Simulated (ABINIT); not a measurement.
# A GW chain in ABINIT: K2Te (Fm-3m)

Aim: the G0W0 gap of K2Te (Fm-3m) on LDA, step by step.

Calculated with ABINIT 10.8.3; LDA and many-body steps on it, plane waves.

The database entry behind the starting cell differs from later determinations by our own check (0.1 to 0.3 % short, probably kX units), so it need not match the best structure at ambient conditions.

## Step 1: The starting structure

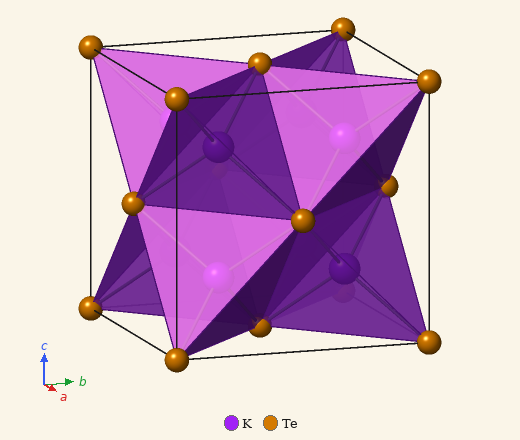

The starting structure, seen slightly off an axis (potassium purple, tellurium orange). This picture shows the conventional cell, with its axes. Some periodic images of atoms are drawn too.

The cell and positions come from the Crystallography Open Database and are kept as given unless a step says otherwise. Spin-orbit coupling is left out unless a step names it.

## Step 2: Ground state

This step: ABINIT 10.8.3; DFT, LDA, plane waves, norm-conserving pseudopotentials.

The ground-state density comes first.

run.abi reads:

```
acell 3*1.0 Angstrom
rprim 
  -0.000000000000 4.076000000000 4.076000000000
  4.076000000000 -0.000000000000 4.076000000000
  4.076000000000 4.076000000000 -0.000000000000
ntypat 2
znucl 19 52
natom 3
typat 1 1 2
xred 
  0.250000000000 0.250000000000 0.250000000000
  0.750000000000 0.750000000000 0.750000000000
  0.000000000000 0.000000000000 0.000000000000
pp_dirpath "pseudos"
pseudos "K.upf, Te.upf"
ecut 34
ngkpt 4 4 4
nshiftk 1
shiftk 0 0 0
kptopt 1
chksymbreak 0
nband 22
occopt 1
tolvrs 1e-10
nstep 60
prtwf 0
optforces 0
optstress 0
indata_prefix "in"
outdata_prefix "out"
tmpdata_prefix "tmp"
```

On the command line:

```console
$ OMP_NUM_THREADS=1 mpirun -n 4 abinit run.abi > log
```

Numbers of over 12 decimals in the logs are rounded to 6 here.

What it wrote:

```text
.Version 10.8.3 of ABINIT. v10.8.2 released Aug 2026.

 Symmetries : space group Fm -3 m (#225); Bravais cF (face-center cubic)
================================================================================
 Values of the parameters that define the memory need of the present run
     intxc =       0    ionmov =       0      iscf =       7    lmnmax =       6
     lnmax =       6     mgfft =      60  mpssoang =       3    mqgrid =    3001
     natom =       3  nloc_mem =       1    nspden =       1   nspinor =       1
    nsppol =       1      nsym =      48    n1xccc =    2501    ntypat =       2
    occopt =       1   xclevel =       1
-    mband =          22        mffmem =           1         mkmem =           2
       mpw =        8681          nfft =      216000          nkpt =           8
================================================================================
  Rough estimation (10% accuracy) of disk space for files :
================================================================================

--------------------------------------------------------------------------------
------------- Echo of variables that govern the present computation ------------
--------------------------------------------------------------------------------
 -outvars: echo values of preprocessed input variables --------
            acell      1.8897261259E+00  1.8897261259E+00  1.8897261259E+00 Bohr

      chksymbreak           0
             ecut      3.40000000E+01 Hartree
-          fftalg         312

              ixc       -1012
              kpt      0.00000000E+00  0.00000000E+00  0.00000000E+00
                       2.50000000E-01  0.00000000E+00  0.00000000E+00
                       5.00000000E-01  0.00000000E+00  0.00000000E+00
                       2.50000000E-01  2.50000000E-01  0.00000000E+00
                       5.00000000E-01  2.50000000E-01  0.00000000E+00
                      -2.50000000E-01  2.50000000E-01  0.00000000E+00
                       5.00000000E-01  5.00000000E-01  0.00000000E+00
                      -2.50000000E-01  5.00000000E-01  2.50000000E-01
         kptrlatt        4    0    0      0    4    0      0    0    4
          kptrlen      4.35720539E+01
P           mkmem           2
            natom           3
            nband          22
            ngfft          60      60      60
             nkpt           8
            nstep          60
             nsym          48
           ntypat           2
              occ      2.000000  2.000000  2.000000  2.000000  2.000000  2.000000
                       2.000000  2.000000  2.000000  2.000000  2.000000  2.000000
                       2.000000  2.000000  2.000000  2.000000  2.000000  0.000000
                       0.000000  0.000000  0.000000  0.000000
        optforces           0
        optstress           0
            prtwf           0
            rprim     -0.0000000000E+00  4.0760000000E+00  4.0760000000E+00
                       4.0760000000E+00 -0.0000000000E+00  4.0760000000E+00
                       4.0760000000E+00  4.0760000000E+00 -0.0000000000E+00
          spgroup         225

           tolvrs      1.00000000E-10

             xred      2.5000000000E-01  2.5000000000E-01  2.5000000000E-01
                       7.5000000000E-01  7.5000000000E-01  7.5000000000E-01
[...]
znucl       19.00000   52.00000

================================================================================

 chkinp: Checking input parameters for consistency.

================================================================================
== DATASET  1 ==================================================================
-   mpi_nproc: 4, omp_nthreads: 1 (-1 if OMP is not activated)

--- !DatasetInfo
iteration_state: {dtset: 1, }
dimensions: {natom: 3, nkpt: 8, mband: 22, nsppol: 1, nspinor: 1, nspden: 1, mpw: 8681, }
cutoff_energies: {ecut:  34.0, pawecutdg:  -1.0, }
electrons: {nelect:   3.40000000E+01, charge:   0.00000000E+00, occopt:   1.00000000E+00, tsmear:   1.00000000E-02, }

 Real(R)+Recip(G) space primitive vectors, cartesian coordinates (Bohr,Bohr^-1):
 R(1)=  0.0000000  7.7025237  7.7025237  G(1)= -0.0649138  0.0649138  0.0649138
 R(2)=  7.7025237  0.0000000  7.7025237  G(2)=  0.0649138 -0.0649138  0.0649138
 R(3)=  7.7025237  7.7025237  0.0000000  G(3)=  0.0649138  0.0649138 -0.0649138
 Unit cell volume ucvol=  9.1396407E+02 bohr^3
 Angles (23,13,12)=  6.00000000E+01  6.00000000E+01  6.00000000E+01 degrees

 getcut: wavevector=  0.0000  0.0000  0.0000  ngfft=  60  60  60
         ecut(hartree)=     34.000   => boxcut(ratio)=   2.09845

--- Pseudopotential description ------------------------------------------------
- K Generated using ONCVPSP code by D. R. Hamann
- 19.00000   9.00000  180309                  znucl, zion, pspdat
12 -1012 2 -1 2170                            pspcod,pspxc,lmax,lloc,mmax
     nproj     2     2     2
  pspatm : epsatm=    8.21740868
         --- l  ekb(1:nproj) -->
[...]
pspatm: atomic psp has been read  and splines computed

- Te Generated using ONCVPSP code by D. R. Hamann
- 52.00000  16.00000  180309                  znucl, zion, pspdat
12 -1012 2 -1 1278                            pspcod,pspxc,lmax,lloc,mmax
     nproj     2     2     2
  pspatm : epsatm=   36.15519577
         --- l  ekb(1:nproj) -->
[...]
pspatm: atomic psp has been read  and splines computed

   1.78806045E+03                                ecore*ucvol(ha*bohr**3)
--------------------------------------------------------------------------------

_setup2: Arith. and geom. avg. npw (full set) are    8659.641    8659.626

================================================================================

--- !BeginCycle
iteration_state: {dtset: 1, }
solver: {iscf: 7, nstep: 60, nline: 4, wfoptalg: 0, }
tolerances: {tolvrs: 1.00E-10, }

     iter   Etot(hartree)      deltaE(h)  residm     vres2
 ETOT  1  -164.11672064470    -1.641E+02 8.113E-01 3.409E+02
 ETOT  2  -164.58425853035    -4.675E-01 3.423E-03 1.896E+01
 ETOT  3  -164.58629324566    -2.035E-03 8.073E-04 1.463E+00
 ETOT  4  -164.58640756379    -1.143E-04 1.308E-03 2.232E-01
 ETOT  5  -164.58641268435    -5.121E-06 3.488E-04 4.250E-02
 ETOT  6  -164.58641338630    -7.020E-07 4.808E-04 2.081E-03
 ETOT  7  -164.58641341125    -2.495E-08 2.166E-04 1.327E-04
 ETOT  8  -164.58641341639    -5.135E-09 2.313E-04 2.898E-06
 ETOT  9  -164.58641341668    -2.914E-10 1.052E-04 2.376E-08
 ETOT 10  -164.58641341668     2.842E-13 1.029E-04 3.242E-10
 ETOT 11  -164.58641341668     1.648E-12 3.514E-05 1.114E-11

 At SCF step   11       vres2   =  1.11E-11 < tolvrs=  1.00E-10 =>converged.

--- !ResultsGS
iteration_state: {dtset: 1, }
comment   : Summary of ground state results
lattice_vectors:
- [ -0.0000000,   7.7025237,   7.7025237, ]
- [  7.7025237,  -0.0000000,   7.7025237, ]
- [  7.7025237,   7.7025237,  -0.0000000, ]
lattice_lengths: [  10.89301,   10.89301,   10.89301, ]
lattice_angles: [ 60.000,  60.000,  60.000, ] # degrees, (23, 13, 12)
lattice_volume:   9.1396407E+02
convergence: {deltae:  1.648E-12, res2:  1.114E-11, residm:  3.514E-05, diffor:  0.000E+00, }
etotal    :  -1.64586413E+02
entropy   :   0.00000000E+00
fermie    :   3.09323110E-02
cartesian_stress_tensor: null
pressure_GPa: null
xred      :
- [  2.5000E-01,   2.5000E-01,   2.5000E-01,  K]
- [  7.5000E-01,   7.5000E-01,   7.5000E-01,  K]
- [  0.0000E+00,   0.0000E+00,   0.0000E+00, Te]
cartesian_forces: null
force_length_stats: {min: null, max: null, mean: null, }

 Integrated electronic density in atomic spheres:
 ------------------------------------------------
 Atom  Sphere_radius  Integrated_density
[...]
2        2.00000          6.91130337
    3        2.00000         11.98307513
================================================================================

 ----iterations are completed or convergence reached----

 Mean square residual over all n,k,spin=   64.286E-08; max=  35.137E-06
 reduced coordinates (array xred) for    3 atoms
       0.250000000000      0.250000000000      0.250000000000
       0.750000000000      0.750000000000      0.750000000000
       0.000000000000      0.000000000000      0.000000000000
 rms dE/dt=  0.0000E+00; max dE/dt=  0.0000E+00; dE/dt below (all hartree)
    1       0.000000000000      0.000000000000      0.000000000000
    2       0.000000000000      0.000000000000      0.000000000000
    3       0.000000000000      0.000000000000      0.000000000000

 cartesian coordinates (angstrom) at end:
    1      2.038000     2.038000     2.038000
    2      6.114000     6.114000     6.114000
    3      0.000000     0.000000     0.000000
 length scales=  1.889726125908  1.889726125908  1.889726125908 bohr
              =  1.000000000000  1.000000000000  1.000000000000 angstroms
 prteigrs : about to open file out_EIG
 Fermi (or HOMO) energy (hartree) =   0.03093   Average Vxc (hartree)=  -0.27442
 Eigenvalues (hartree) for nkpt=   8  k points:
 kpt#   1, nband= 22, wtk=  0.01563, kpt=  0.0000  0.0000  0.0000 (reduced coord)
  -1.22532   -1.22532   -1.22532   -1.22516   -1.22516   -1.04246   -1.04142   -0.44508
  -0.44508   -0.44508   -0.44091   -0.44091   -0.44091   -0.28659    0.02878    0.02878
   0.02878    0.10301    0.20930    0.20930    0.26582    0.26582
 prteigrs : prtvol=0 or 1, do not print more k-points.

--- !EnergyTerms
iteration_state     : {dtset: 1, }
comment             : Components of total free energy in Hartree
kinetic             :  7.72370245775241E+01
hartree             :  5.15231313974777E+01
xc                  : -3.67038876266348E+01
Ewald energy        : -8.29249053996196E+01
psp_core            :  1.95637936117365E+00
local_psp           : -1.55443495450129E+02
non_local_psp       : -2.02306602764676E+01
total_energy        : -1.64586413416675E+02
total_energy_eV     : -4.47862446632186E+03
band_energy         : -2.21767066119463E+01

== END DATASET(S) ==============================================================
================================================================================

 -outvars: echo values of variables after computation  --------
           etotal     -1.6458641342E+02
            nband          22
             nkpt           8
          spgroup         225
 [... the other variables as echoed above ...]

 Calculation completed.
```

Wall time 17 s (4 MPI ranks of Intel Xeon 6975P-C (Granite Rapids), shared host); peak memory 0.48 GiB.

Numbers from this step:

- total energy: -4478.6245 eV
- gap: 1.961 eV
- k of the valence top: 0.5, 0, 0
- k of the conduction bottom: 0, 0, 0
- least direct gap: 2.020 eV

The gap is indirect, with the least direct gap 0.06 eV higher.

(Part 1 of 3 ends here.)

[Paths, hosts, dates, memory and timing lines, banners, echoed tables and standing remarks are left out of the program output.]

[Logs are printed without paths, hosts, clocks, repeated set-up lines and the standing remarks that a program may print on its own settings, such as how far it seeks lower states.]

[Runs of the session that timed out or met a known fault of the program may be left out.]

[Hosts, paths, dates, database ids (printed as entryN), source tags and the programs' standing remarks are cut or masked in the printed files.]

[G0W0 gaps are taken among the corrected bands and points alone; a level outside them can change the order at an edge.]

[Where the unnamed code stands beside ABINIT at settings called matched, ABINIT's density can come from a denser mesh and the files from another edition; pairs whose starting gaps differed by over 0.03 eV were left out, so agreement reads better than it is.]
